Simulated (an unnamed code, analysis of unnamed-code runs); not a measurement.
**Ge3N4 (P6_3/m), nudged elastic band: Li_i hop between interstitial places (q = 0)**

Aim: the barrier of one jump in Ge3N4 (P6_3/m) at charge 0: Li_i hop between interstitial places. The model is a cell of 56 host atoms with 1 Li put in; Li is the atom that moves.

Program: the unnamed code. Level of theory: plane-wave PAW DFT, PBEsol; nudged elastic band between two relaxed defect structures; PAW set soft_1. Results are calculated unless marked as measured.

**1. Set-up**

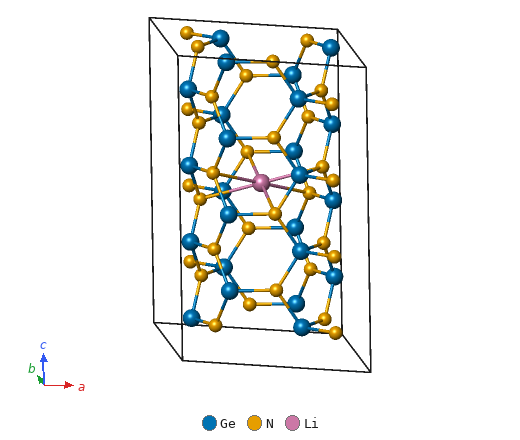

Start, viewed slightly off an axis; germanium blue, nitrogen orange, lithium pink.

The cell holds 57 atoms: 24 Ge, 32 N and 1 Li. Its edges and angles: a = 8.057 Å, b = 8.057 Å, c = 12.339 Å, α = 90.0°, β = 90.0°, γ = 120.0°. It derives from Ge3N4 (space group P6_3/m). Nearest the centre at fractional (0.997, 0.033, 0.456): Li57 at 0.61 Å, N23 at 2.45 Å, N28 at 2.45 Å, Ge15 at 2.60 Å, N39 at 2.63 Å, N26 at 2.85 Å, N25 at 2.89 Å, Ge19 at 2.92 Å.

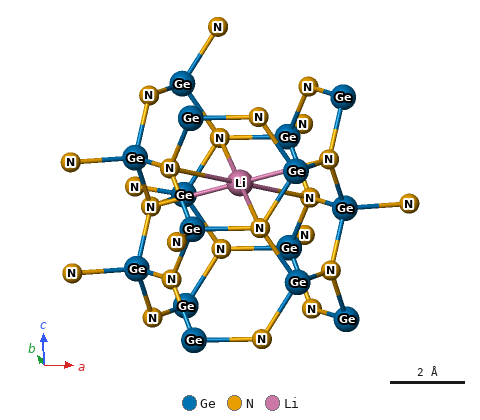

The atoms within 5 Å of the centre.

Coordinates:

```xyz
57
Lattice="8.0573 0.0000 0.0000 -4.0286 6.9778 0.0000 0.0000 0.0000 12.3386" Properties=species:S:1:pos:R:3 pbc="T T T"
Ge    5.7366    1.6549    2.3135
Ge    1.4352    5.7955    0.7712
Ge    0.2728    2.8372    0.7712
Ge    3.7558    4.1406    2.3135
Ge    2.5935    1.1823    2.3135
Ge   -1.7080    5.3229    0.7712
N     4.0286    2.3259    2.3135
N     0.0000    4.6519    0.7712
N     1.4706    6.7978    2.3135
N     2.9055    4.6725    0.7712
N     6.6223    2.1253    0.7712
N    -2.5937    4.8525    2.3135
N     2.5580    0.1800    0.7712
N     1.1231    2.3053    2.3135
Ge    5.7366    1.6549    5.3981
Ge    1.4352    5.7955    3.8558
Ge    0.2728    2.8372    3.8558
Ge    3.7558    4.1406    5.3981
Ge    2.5935    1.1823    5.3981
Ge   -1.7080    5.3229    3.8558
N     4.0286    2.3259    5.3981
N     0.0000    4.6519    3.8558
N     1.4706    6.7978    5.3981
N     2.9055    4.6725    3.8558
N     6.6223    2.1253    3.8558
N    -2.5937    4.8525    5.3981
N     2.5580    0.1800    3.8558
N     1.1231    2.3053    5.3981
Ge    5.7366    1.6549    8.4828
Ge    1.4352    5.7955    6.9405
Ge    0.2728    2.8372    6.9405
Ge    3.7558    4.1406    8.4828
Ge    2.5935    1.1823    8.4828
Ge   -1.7080    5.3229    6.9405
N     4.0286    2.3259    8.4828
N     0.0000    4.6519    6.9405
N     1.4706    6.7978    8.4828
N     2.9055    4.6725    6.9405
N     6.6223    2.1253    6.9405
N    -2.5937    4.8525    8.4828
N     2.5580    0.1800    6.9405
N     1.1231    2.3053    8.4828
Ge    5.7366    1.6549   11.5674
Ge    1.4352    5.7955   10.0251
Ge    0.2728    2.8372   10.0251
Ge    3.7558    4.1406   11.5674
Ge    2.5935    1.1823   11.5674
Ge   -1.7080    5.3229   10.0251
N     4.0286    2.3259   11.5674
N     0.0000    4.6519   10.0251
N     1.4706    6.7978   11.5674
N     2.9055    4.6725   10.0251
N     6.6223    2.1253   10.0251
N    -2.5937    4.8525   11.5674
N     2.5580    0.1800   10.0251
N     1.1231    2.3053   11.5674
Li    4.0286    6.9778    6.1693
```

The cell's shortest repeat is 8.1 Å.

**2. Relaxation of the start point, charge 0**

The ends come first: from an unrelaxed start the top is counted from too high an energy, and the barrier comes out too low. Small random displacements break the symmetry of the ideal sites, so that the defect can distort if it gains by it. The cell holds an odd number of electrons, so the run is spin-polarised with the moment held at 1 μB.

Input file q0_M1.start/input.yaml:

```yaml
crystal:
  lattice:
    - [8.05725114, -3.0e-08, 0.0]
    - [-4.02862554, 6.97778418, 0.0]
    - [0.0, 0.0, 12.33860571]
  atoms:
    - { symbol: Ge, position: [0.83056246, 0.23716216, 0.1875] }
    - { symbol: Ge, position: [0.5934003, 0.83056246, 0.0625] }
    - { symbol: Ge, position: [0.23716216, 0.4065997, 0.0625] }
    - { symbol: Ge, position: [0.76283784, 0.5934003, 0.1875] }
    - { symbol: Ge, position: [0.4065997, 0.16943754, 0.1875] }
    - { symbol: Ge, position: [0.16943754, 0.76283784, 0.0625] }
    - { symbol: "N", position: [0.66666667, 0.33333333, 0.1875] }
    - { symbol: "N", position: [0.33333333, 0.66666667, 0.0625] }
    - { symbol: "N", position: [0.66961934, 0.97420195, 0.1875] }
    - { symbol: "N", position: [0.69541739, 0.66961934, 0.0625] }
    - { symbol: "N", position: [0.97420195, 0.30458261, 0.0625] }
    - { symbol: "N", position: [0.02579805, 0.69541739, 0.1875] }
    - { symbol: "N", position: [0.33038066, 0.02579805, 0.0625] }
    - { symbol: "N", position: [0.30458261, 0.33038066, 0.1875] }
    - { symbol: Ge, position: [0.83056246, 0.23716216, 0.4375] }
    - { symbol: Ge, position: [0.5934003, 0.83056246, 0.3125] }
    - { symbol: Ge, position: [0.23716216, 0.4065997, 0.3125] }
    - { symbol: Ge, position: [0.76283784, 0.5934003, 0.4375] }
    - { symbol: Ge, position: [0.4065997, 0.16943754, 0.4375] }
    - { symbol: Ge, position: [0.16943754, 0.76283784, 0.3125] }
    - { symbol: "N", position: [0.66666667, 0.33333333, 0.4375] }
    - { symbol: "N", position: [0.33333333, 0.66666667, 0.3125] }
    - { symbol: "N", position: [0.66961934, 0.97420195, 0.4375] }
    - { symbol: "N", position: [0.69541739, 0.66961934, 0.3125] }
    - { symbol: "N", position: [0.97420195, 0.30458261, 0.3125] }
    - { symbol: "N", position: [0.02579805, 0.69541739, 0.4375] }
    - { symbol: "N", position: [0.33038066, 0.02579805, 0.3125] }
    - { symbol: "N", position: [0.30458261, 0.33038066, 0.4375] }
    - { symbol: Ge, position: [0.83056246, 0.23716216, 0.6875] }
    - { symbol: Ge, position: [0.5934003, 0.83056246, 0.5625] }
    - { symbol: Ge, position: [0.23716216, 0.4065997, 0.5625] }
    - { symbol: Ge, position: [0.76283784, 0.5934003, 0.6875] }
    - { symbol: Ge, position: [0.4065997, 0.16943754, 0.6875] }
    - { symbol: Ge, position: [0.16943754, 0.76283784, 0.5625] }
    - { symbol: "N", position: [0.66666667, 0.33333333, 0.6875] }
    - { symbol: "N", position: [0.33333333, 0.66666667, 0.5625] }
    - { symbol: "N", position: [0.66961934, 0.97420195, 0.6875] }
    - { symbol: "N", position: [0.69541739, 0.66961934, 0.5625] }
    - { symbol: "N", position: [0.97420195, 0.30458261, 0.5625] }
    - { symbol: "N", position: [0.02579805, 0.69541739, 0.6875] }
    - { symbol: "N", position: [0.33038066, 0.02579805, 0.5625] }
    - { symbol: "N", position: [0.30458261, 0.33038066, 0.6875] }
    - { symbol: Ge, position: [0.83056246, 0.23716216, 0.9375] }
    - { symbol: Ge, position: [0.5934003, 0.83056246, 0.8125] }
    - { symbol: Ge, position: [0.23716216, 0.4065997, 0.8125] }
    - { symbol: Ge, position: [0.76283784, 0.5934003, 0.9375] }
    - { symbol: Ge, position: [0.4065997, 0.16943754, 0.9375] }
    - { symbol: Ge, position: [0.16943754, 0.76283784, 0.8125] }
    - { symbol: "N", position: [0.66666667, 0.33333333, 0.9375] }
    - { symbol: "N", position: [0.33333333, 0.66666667, 0.8125] }
    - { symbol: "N", position: [0.66961934, 0.97420195, 0.9375] }
    - { symbol: "N", position: [0.69541739, 0.66961934, 0.8125] }
    - { symbol: "N", position: [0.97420195, 0.30458261, 0.8125] }
    - { symbol: "N", position: [0.02579805, 0.69541739, 0.9375] }
    - { symbol: "N", position: [0.33038066, 0.02579805, 0.8125] }
    - { symbol: "N", position: [0.30458261, 0.33038066, 0.9375] }
    - { symbol: Li, position: [1.0, 1.0, 0.5] }
basis:
  ecutwfc: 420
  xc_grid: 2
hamiltonian:
  xc: pbesol
  pseudopotentials: { kind: paw, paw: { folder: soft_1 }, xc_functional: pbe }
kpoints:
  mp_grid: { grid: [1, 1, 1], shift: [0.25, 0.25, 0.25] }
magnetization:
  spin_polarized: true
  initial_magnetization: 1
  spin_locking: { lock_magnetization: hard }
scf:
  occupations: { method: fixed }
  max_iter: 120
output:
  forces: true
relax:
  f_tol: 0.02
  max_steps: 70
  random_displacement: { amplitude: 0.03, seed: 5744 }
```

Command:

```bash
$ dft run input.yaml --threads 4 --pin off --max-ram 8478MiB --backend cpu --events-out ev --progress --plain --runs-dir out
```

Numbers of over 12 decimals in the logs are rounded to 6 here.

The program printed:

```text
[... repeated set-up lines and file paths are left out, and long positions are rounded to six places ...]
The last accepted step is kept in <dir> (removed where the run ends without a failure and the disk answers)
Engine: dft, x86_64-unknown-linux-gnu
Pseudopotentials: kind: paw
Pseudopotential: Ge, paw, valence charge 14, recommended cutoff 420 eV (normal), soft_1/Ge.paw
Pseudopotential: N, paw, valence charge 5, recommended cutoff 420 eV (normal), soft_1/N.paw
Pseudopotential: Li, paw, valence charge 3, recommended cutoff 420 eV (normal), soft_1/Li.paw
Functional definition: PBEsol
  exchange = pbesol_x
  correlation = pbesol_c
Crystal: 57 atoms, lattice volume = 693.698 Å³
Basis set: ecut = 420 eV, 13655 PW (Γ), exchange–correlation on 108×108×180 points (8 copies of the dense FFT grid, shifted against one another)
Bands: 307, of which v1, the nominal top of the filled ones, is band 250 counted from 1 (249 counted from 0)
Symmetry: 1 space group operations
k-points: 1
Non-local potential: Ge, projectors of the file, l = 0: 2, l = 1: 2, l = 2: 3, l = 3: 1
Non-local potential: N, projectors of the file, l = 0: 2, l = 1: 2, l = 2: 1
Non-local potential: Li, projectors of the file, l = 0: 3, l = 1: 2, l = 2: 1
PAW form: soft (Blöchl's): semilocal exchange-correlation on the pseudo side does not see the compensation charge
PAW frozen core: Ge, regenerated for the run's functional, and the local potential with it (the file was generated under x = pbe(κ = 0.804, μ = 0.219515), c = pbe(β = 0.066725))
PAW frozen core: N, regenerated for the run's functional, and the local potential with it (the file was generated under x = pbe(κ = 0.804, μ = 0.219515), c = pbe(β = 0.066725))
PAW one-centre angular grid: Ge, 590 points (default); XC on 64 Gauss nodes
PAW one-centre angular grid: N, 110 points (default); XC on 64 Gauss nodes
PAW one-centre angular grid: Li, 110 points (default); XC on 64 Gauss nodes
Initial density: superposition of atomic densities (chi_scale 0.1, normalization cell, long waves kept (reshape's long-wave potential 0.24 eV rms))
Starting moments: Σ|m| = 1 μB on 57 of 57 sites
Initial wavefunctions: pseudopotential atomic-orbital guess
Functional: x = pbesol(κ = 0.804, μ = 0.123457), c = pbesol(β = 0.046)
SCF iter   1: F=—  HF=-114430.122654 eV  |F-HF|=—  |Δ(HF+E_count)|=         —  Δρ=5.82e-2 (↑5.70e-2 ↓5.82e-2)  dr2=8.62e1  dr2_m=2.85e-2  M=1.000 μB ∫|m|=1.051 μB  β_m=0.30  ethr=3.10e-3  ⟨swp⟩=5.0  Hψ=1880  notcnv=0  defer=98
preconditioner: auto → Resta (q_TF=auto, 2.583 Å⁻¹)  ε∞=3.1  [insulator: Δε(μ)=0.470 eV  Ē_g=21.536 eV  n_scr=196 (ndim 8)  ℏωp=31.4 eV  f_vac=0.039  ε∞_Penn≈3.1]
spin=Collinear: Resta preconditioning applied to the charge; magnetization (m = ρ↑ − ρ↓) channel mixes plain (no charge-response kernel on spin).
SCF iter   2: F=—  HF=-114411.063320 eV  |F-HF|=—  |Δ(HF+E_count)|=    1.91e1  Δρ=3.17e-2 (↑3.05e-2 ↓3.17e-2)  dr2=2.21e1  dr2_m=1.42e-2  M=1.000 μB ∫|m|=1.052 μB  β_m=0.44  ethr=3.10e-3  ⟨swp⟩=2.0  Hψ=918  notcnv=0  defer=102
SCF iter   3: F=—  HF=-114405.673211 eV  |F-HF|=—  |Δ(HF+E_count)|=    5.39e0  Δρ=1.18e-2 (↑1.12e-2 ↓1.18e-2)  dr2=1.96e0  dr2_m=2.39e-3  M=1.000 μB ∫|m|=1.065 μB  β_m=0.68  ethr=3.10e-3  ⟨swp⟩=3.0  Hψ=782  notcnv=0  defer=108
SCF iter   4: F=—  HF=-114405.341775 eV  |F-HF|=—  |Δ(HF+E_count)|=   3.31e-1  Δρ=1.44e-3 (↑1.25e-3 ↓1.44e-3)  dr2=5.51e-2  dr2_m=4.00e-4  M=1.000 μB ∫|m|=1.075 μB  β_m=0.66  ethr=3.92e-4  ⟨swp⟩=2.0  Hψ=672  notcnv=0  defer=111
SCF iter   5: F=—  HF=-114405.350221 eV  |F-HF|=—  |Δ(HF+E_count)|=   8.45e-3  Δρ=7.69e-4 (↑7.19e-4 ↓7.69e-4)  dr2=1.32e-2  dr2_m=1.17e-4  M=1.000 μB ∫|m|=1.078 μB  β_m=0.83  ethr=1.10e-5  ⟨swp⟩=3.0  Hψ=1017  notcnv=0  defer=111
SCF iter   6: F=—  HF=-114405.361078 eV  |F-HF|=—  |Δ(HF+E_count)|=   1.09e-2  Δρ=4.43e-4 (↑4.43e-4 ↓3.87e-4)  dr2=6.96e-3  dr2_m=2.19e-5  M=1.000 μB ∫|m|=1.080 μB  β_m=0.73  ethr=2.64e-6  ⟨swp⟩=3.5  Hψ=1078  notcnv=0  defer=111
SCF iter   7: F=—  HF=-114405.361339 eV  |F-HF|=—  |Δ(HF+E_count)|=   2.60e-4  Δρ=1.15e-4 (↑1.15e-4 ↓1.03e-4)  dr2=5.10e-4  dr2_m=2.29e-6  M=1.000 μB ∫|m|=1.080 μB  β_m=0.69  ethr=1.40e-6  ⟨swp⟩=2.0  Hψ=839  notcnv=0  defer=111
SCF iter   8: F=—  HF=-114405.361563 eV  |F-HF|=—  |Δ(HF+E_count)|=   2.24e-4  Δρ=4.22e-5 (↑4.22e-5 ↓4.22e-5)  dr2=8.69e-5  dr2_m=3.18e-7  M=1.000 μB ∫|m|=1.080 μB  β_m=0.85  ethr=1.02e-7  ⟨swp⟩=2.0  Hψ=1009  notcnv=0  defer=111
SCF iter   9: F=—  HF=-114405.361770 eV  |F-HF|=—  |Δ(HF+E_count)|=   2.07e-4  Δρ=3.34e-5 (↑3.34e-5 ↓2.71e-5)  dr2=3.76e-5  dr2_m=3.40e-7  M=1.000 μB ∫|m|=1.080 μB  β_m=0.77  ethr=1.74e-8  ⟨swp⟩=3.0  Hψ=792  notcnv=0  defer=111
SCF iter  10: F=—  HF=-114405.361794 eV  |F-HF|=—  |Δ(HF+E_count)|=   2.37e-5  Δρ=1.36e-5 (↑1.36e-5 ↓1.05e-5)  dr2=6.15e-6  dr2_m=6.87e-8  M=1.000 μB ∫|m|=1.080 μB  β_m=0.72  ethr=2.00e-9  ⟨swp⟩=2.0  Hψ=1886  notcnv=0
SCF iter  11: F=-114405.361798 eV  HF=-114405.361797 eV  |F-HF|=6.31e-7  |Δ(HF+E_count)|=   3.44e-6  Δρ=3.48e-6 (↑3.35e-6 ↓3.48e-6)  dr2=4.12e-7  dr2_m=2.56e-9  M=1.000 μB ∫|m|=1.080 μB  ethr=1.23e-9  ⟨swp⟩=3.0  Hψ=1314  notcnv=0
SCF 1 converged in 11 iterations: F = -114405.361798 eV  dr2 = 4.12e-7
  greatest PAW one-centre occupation: 0.999 electrons in one spin orbital (limit 2), on the Li atom at site 56 (counted from 0), in its partial waves of l = 0
relax step   1: F+E_penalty+E_count = -114405.36179799 eV  Δ(F+E_penalty+E_count) = +0.000e0 eV  max|allowed force component| = 1.671e0 eV/Å  Δτ_max = 0.0000 Å  (11 SCF iters, dr2 threshold 1.00e-5 eV, accepted)
[... the SCF cycles and remarks between the steps are left out from here to the last step ...]
relax step   2: F+E_penalty+E_count = -114406.12266781 eV  Δ(F+E_penalty+E_count) = -7.609e-1 eV  max|allowed force component| = 7.844e-1 eV/Å  Δτ_max = 0.0939 Å  (6 SCF iters, dr2 threshold 1.00e-4 eV, accepted)
relax step   3: F+E_penalty+E_count = -114406.35330761 eV  Δ(F+E_penalty+E_count) = -2.306e-1 eV  max|allowed force component| = 1.539e-1 eV/Å  Δτ_max = 0.1025 Å  (6 SCF iters, dr2 threshold 3.85e-5 eV, accepted)
relax step   4: F+E_penalty+E_count = -114406.36676498 eV  Δ(F+E_penalty+E_count) = -1.346e-2 eV  max|allowed force component| = 7.236e-2 eV/Å  Δτ_max = 0.0299 Å  (6 SCF iters, dr2 threshold 1.48e-6 eV, accepted)
relax step   5: F+E_penalty+E_count = -114406.37283766 eV  Δ(F+E_penalty+E_count) = -6.073e-3 eV  max|allowed force component| = 3.339e-2 eV/Å  Δτ_max = 0.0371 Å  (8 SCF iters, accepted)
relax step   6: F+E_penalty+E_count = -114406.37337403 eV  Δ(F+E_penalty+E_count) = -5.364e-4 eV  max|allowed force component| = 2.163e-2 eV/Å  Δτ_max = 0.0123 Å  (6 SCF iters, accepted)
SCF iter   1: F=—  HF=-114406.373434 eV  |F-HF|=—  |Δ(HF+E_count)|=         —  Δρ=1.91e-4 (↑1.91e-4 ↓1.89e-4)  dr2=6.55e-4  dr2_m=9.34e-6  M=1.000 μB ∫|m|=1.080 μB  β_m=0.30  ethr=1.23e-6  ⟨swp⟩=3.0  Hψ=957  notcnv=0  defer=111
SCF iter   2: F=—  HF=-114406.373366 eV  |F-HF|=—  |Δ(HF+E_count)|=   6.77e-5  Δρ=1.35e-4 (↑1.35e-4 ↓1.33e-4)  dr2=3.25e-4  dr2_m=4.38e-6  M=1.000 μB ∫|m|=1.080 μB  β_m=0.64  ethr=1.31e-7  ⟨swp⟩=1.0  Hψ=668  notcnv=0  defer=98
SCF iter   3: F=—  HF=-114406.373312 eV  |F-HF|=—  |Δ(HF+E_count)|=   5.41e-5  Δρ=2.95e-5 (↑2.95e-5 ↓2.83e-5)  dr2=2.50e-5  dr2_m=1.10e-7  M=1.000 μB ∫|m|=1.080 μB  β_m=0.59  ethr=6.52e-8  ⟨swp⟩=2.0  Hψ=1014  notcnv=0  defer=97
SCF iter   4: F=—  HF=-114406.373658 eV  |F-HF|=—  |Δ(HF+E_count)|=   3.46e-4  Δρ=9.91e-6 (↑9.91e-6 ↓9.26e-6)  dr2=2.20e-6  dr2_m=2.03e-8  M=1.000 μB ∫|m|=1.080 μB  β_m=0.77  ethr=5.01e-9  ⟨swp⟩=2.0  Hψ=892  notcnv=0  defer=97
SCF iter   5: F=—  HF=-114406.373658 eV  |F-HF|=—  |Δ(HF+E_count)|=   1.53e-7  Δρ=3.11e-6 (↑3.11e-6 ↓3.03e-6)  dr2=3.34e-7  dr2_m=7.52e-10  M=1.000 μB ∫|m|=1.080 μB  β_m=0.73  ethr=4.42e-10  ⟨swp⟩=2.0  Hψ=1016  notcnv=0  defer=97
SCF iter   6: F=-114406.373658 eV  HF=-114406.373658 eV  |F-HF|=1.05e-8  |Δ(HF+E_count)|=   1.89e-8  Δρ=1.43e-6 (↑1.43e-6 ↓1.33e-6)  dr2=5.11e-8  dr2_m=1.67e-10  M=1.000 μB ∫|m|=1.080 μB  ethr=2.00e-11  ⟨swp⟩=4.0  Hψ=1797  notcnv=0
SCF 7 converged in 6 iterations: F = -114406.373658 eV  dr2 = 5.11e-8
relax step   7: F+E_penalty+E_count = -114406.37365840 eV  Δ(F+E_penalty+E_count) = -2.844e-4 eV  max|allowed force component| = 1.037e-2 eV/Å  Δτ_max = 0.0126 Å  (6 SCF iters, accepted)
SCF converged after 6 iterations
Stability checked in part: among states of this total moment the steps that led to this state did not find it unstable. No probe was made; neither looks for a lower state of another moment (fixed_total_moment; see scf.lower_state_search)
Magnetization: 1.0000 μB (250.0000 up, 249.0000 down)
Absolute magnetization: 1.0358 μB (∫|ρ↑−ρ↓|, with the PAW one-centre terms)
Spin contamination: 0.0003 ħ² per cell (⟨S²⟩ above its minimum at these occupations)
Per-site moments (μB) at R_I (Å): [(0.00293878, 0.755183), (0.00100612, 0.757185), (0.00532402, 0.756452), [... 54 left out ...]
Free energy (F): -114406.373658 eV
Harris-Foulkes:  -114406.373658 eV  (|F-HF|=1.05e-8)
Internal energy: -114406.373658 eV  (E = F + TS)
E sigma→0 (E₀):  -114406.373658 eV
Fermi energy:    12.136757 (↑ 12.136757, ↓ 8.706142) eV
--- Per-component energies (eV) ---
  E_band       = -3280.082982
  E_kinetic    = 6388.823332
  E_local      = -60779.953510  (includes V_loc(G=0)·N_el)
  E_nonlocal   = 6515.373923
  E_hartree    = 28236.970076
  E_xc         = -3575.875237
  E_vxc        = -3949.740814  (∫ρ·V_xc dr)
  E_paw        = -51460.484430  (= ΣΔE_a)
  E_vpaw       = -7928.556305  (= ΣTr[D̂ρ^β])
  E_aug_tail   = 0.028374  (compensation charges beyond the density's cutoff)
  E_ewald      = -39754.185855
  E_core_change = 22.929669  (= ΣΔE_core)
  E_smearing   = -0.000000  (= −TS)
  E_closure    = 0.000000  (closes the sum)
  Σ components = -114406.373658   (vs F -114406.373658, Δ=0.00e0)
--- Forces (eV/Å), atoms counted from 1 ---
  atom   1  Ge     0.00231034     0.00186543    -0.00301820
  atom   2  Ge    -0.00037064     0.00005285    -0.00078277
  [... 12 atoms left out ...]
  atom  15  Ge     0.00570000    -0.00313224     0.00717948
  [... 3 atoms left out ...]
  atom  19  Ge     0.00956695    -0.00557577     0.00466216
  [... 3 atoms left out ...]
  atom  23  N     -0.00375834    -0.00062172     0.00313188
  [... 1 atom left out ...]
  atom  25  N     -0.00100670    -0.00033199    -0.00016581
  atom  26  N     -0.00091467    -0.00048523    -0.00186910
  [... 1 atom left out ...]
  atom  28  N     -0.00453306    -0.00506699    -0.00294417
  [... 2 atoms left out ...]
  atom  31  Ge    -0.00163825     0.00422853     0.00262130
  [... 6 atoms left out ...]
  atom  38  N     -0.00487045    -0.00659545     0.00036580
  atom  39  N     -0.00538588    -0.00226231    -0.00063025
  [... 17 atoms left out ...]
  atom  57  Li     0.00417856     0.00068478    -0.00038559
  max |Σ_I F_I| component: 3.35e-5 eV/Å
--- Relaxed structure (7 steps of the walk, 7 accepted, 0 SCFs on fresh bases) ---
  F+E_penalty+E_count = -114406.37365840 eV   max|allowed force component| = 1.037e-2 eV/Å
  atoms:
    - { symbol: Ge, position: [0.830936, 0.239876, 0.186186] }
    - { symbol: Ge, position: [0.592424, 0.831230, 0.062259] }
    [... 12 atoms left out ...]
    - { symbol: Ge, position: [0.832417, 0.243333, 0.436081] }
    [... 3 atoms left out ...]
    - { symbol: Ge, position: [0.408644, 0.166906, 0.436157] }
    [... 3 atoms left out ...]
    - { symbol: N, position: [0.683082, 0.975964, 0.437452] }
    [... 1 atom left out ...]
    - { symbol: N, position: [0.974977, 0.313050, 0.311046] }
    - { symbol: N, position: [0.024341, 0.709495, 0.437617] }
    [... 1 atom left out ...]
    - { symbol: N, position: [0.273780, 0.297810, 0.436137] }
    [... 2 atoms left out ...]
    - { symbol: Ge, position: [0.241598, 0.405102, 0.562713] }
    [... 6 atoms left out ...]
    - { symbol: N, position: [0.727156, 0.703161, 0.563689] }
    - { symbol: N, position: [0.975479, 0.289425, 0.562076] }
    [... 17 atoms left out ...]
    - { symbol: Li, position: [0.997489, 1.000014, 0.500077] }
```

It took 2.3 min on 4 threads of Intel Xeon Platinum 8259CL at 2.50GHz (Skylake/Cascade Lake), shared host; peak memory 2.2 GiB.

[end of part 1 of 7]

[Logs are printed without paths, hosts, clocks, repeated set-up lines and the standing remarks that a program may print on its own settings, such as how far it seeks lower states.]

[Hosts, paths, dates, database ids (printed as entryN), source tags and the programs' standing remarks are cut or masked in the printed files.]
